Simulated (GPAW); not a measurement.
Consider CaH2O2 (P3m1).

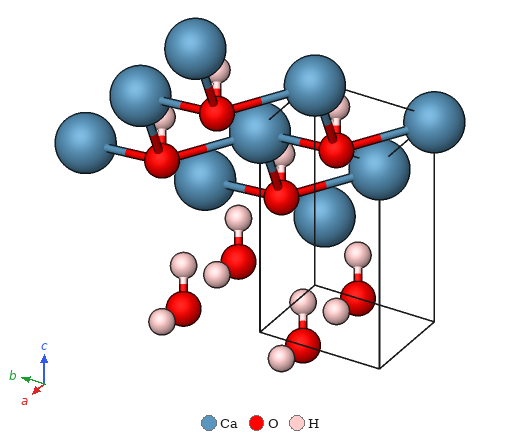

The structure (calcium blue, oxygen red, hydrogen pink). Bonds to atoms that aren't drawn are left out. 2×2×1 cells are drawn. Some periodic images of atoms are drawn too.

```xyz
5
Lattice="3.8691 0.0000 0.0000 -1.9346 3.3508 0.0000 0.0000 0.0000 4.6230" Properties=species:S:1:pos:R:3 pbc="T T T"
Ca    0.0000    0.0000    4.5075
O     1.9346    1.1169    0.9611
O     0.0000    2.2338    3.6752
H     1.9346    1.1169    1.9376
H     0.0000    2.2338    0.0362
```

Absorber: atom 3, with 1 H at 0.98 Å and 3 Ca at 2.38 Å (4-fold, site symmetry 3m). Method: GPAW, LDA, full core hole (charged cell), 30-atom cell with 6.7 Å between holes, 4×4×3 k points, dipole transitions, Gaussian full width 0.9 eV up to 4 eV, rising linearly to 3.5 eV at 25 eV.

**Question.** What does the O K edge look like?

Main maxima up to 24 eV above the zero (height): 0.7 eV (2.92), 4.6 eV (2.38), 9.4 eV (1.20) and 18.8 eV (0.93). A K edge sees empty p states on the absorber. The total-energy difference plus the lowest empty eigenvalue puts the zero at 535.71 eV. One term is added: -8.83 eV, since the hole is spin-paired here and a spin-polarised one costs that much less in the free atom (computed apart). The photon energy is then 526.88 eV. The functional and the charged cell's background leave an error in such absolute values: in the free atom LDA prices this hole 4.1 eV below PBE (computed apart), and PBE is itself good to a few eV.

The O K spectrum (energy from the lowest empty level; intensity scaled to a mean of 1 over the first 20 eV; polarised curves are means over the symmetry-equivalent atoms):

| E (eV) | isotropic | ε ⊥ c | ε ∥ c |
| --- | --- | --- | --- |
| -2.0 | 0.00 | 0.00 | 0.00 |
| -0.5 | 0.06 | 0.00 | 0.19 |
| 1.0 | 2.59 | 0.06 | 7.64 |
| 2.5 | 1.20 | 1.47 | 0.67 |
| 4.0 | 1.18 | 1.53 | 0.48 |
| 5.5 | 0.86 | 0.82 | 0.95 |
| 7.0 | 0.81 | 0.85 | 0.74 |
| 8.5 | 1.15 | 0.86 | 1.73 |
| 10.0 | 1.16 | 0.91 | 1.68 |
| 11.5 | 0.76 | 0.86 | 0.57 |
| 13.0 | 0.50 | 0.48 | 0.54 |
| 14.5 | 0.47 | 0.47 | 0.45 |
| 16.0 | 0.61 | 0.61 | 0.60 |
| 17.5 | 0.81 | 0.75 | 0.95 |
| 19.0 | 0.92 | 0.81 | 1.15 |
| 20.5 | 0.81 | 0.78 | 0.87 |
| 22.0 | 0.77 | 0.75 | 0.82 |
| 23.5 | 0.74 | 0.68 | 0.84 |
| 25.0 | 0.72 | 0.71 | 0.73 |
| 26.5 | 0.80 | 0.88 | 0.66 |
| 28.0 | 0.87 | 1.00 | 0.61 |
| 29.5 | 0.81 | 0.94 | 0.54 |
| 31.0 | 0.69 | 0.77 | 0.54 |

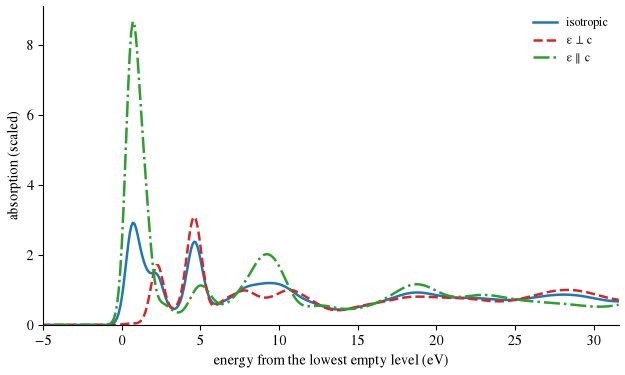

The O K edge.

The crystal has 2 inequivalent O sites and not all are shown here, while a measurement adds them all. The mesh is coarse (0.27 Å⁻¹ between points), so small maxima may be mesh ripples. The structure is a computed Materials Project entry and may be a hypothetical form.

Measured cost of the runs behind these results (GPAW, LDA, CaH2O2, cutoff 500 eV), all on 4 MPI ranks of Arm Neoverse V2, shared host:

| run | atoms | k-mesh | spectrum's k-mesh | empty bands | core hole | wall time |
| --- | --- | --- | --- | --- | --- | --- |
| SCF | 5 | 7×7×6 | – | – | – | 11 s |
| core-level spectrum | 30 | 3×3×2 | 4×4×3 | 216 | FCH | 9.5 min |

[Banner, clock and machine lines of the logs are left out without a mark of their own.]

[Logs are printed without paths, hosts, clocks, repeated set-up lines and the standing remarks that a program may print on its own settings, such as how far it seeks lower states.]

[Hosts, paths, dates, database ids (printed as entryN), source tags and the programs' standing remarks are cut or masked in the printed files.]

[Lists of maxima count a maximum above −3 eV only where it reaches 4 % of the highest in the window and stands out from its surroundings by 2 % of it (1.5 % where it reaches 55 %); shoulders and weaker maxima are passed over, and of the rest the first, up to two pre-edge ones and the few strongest are named.]
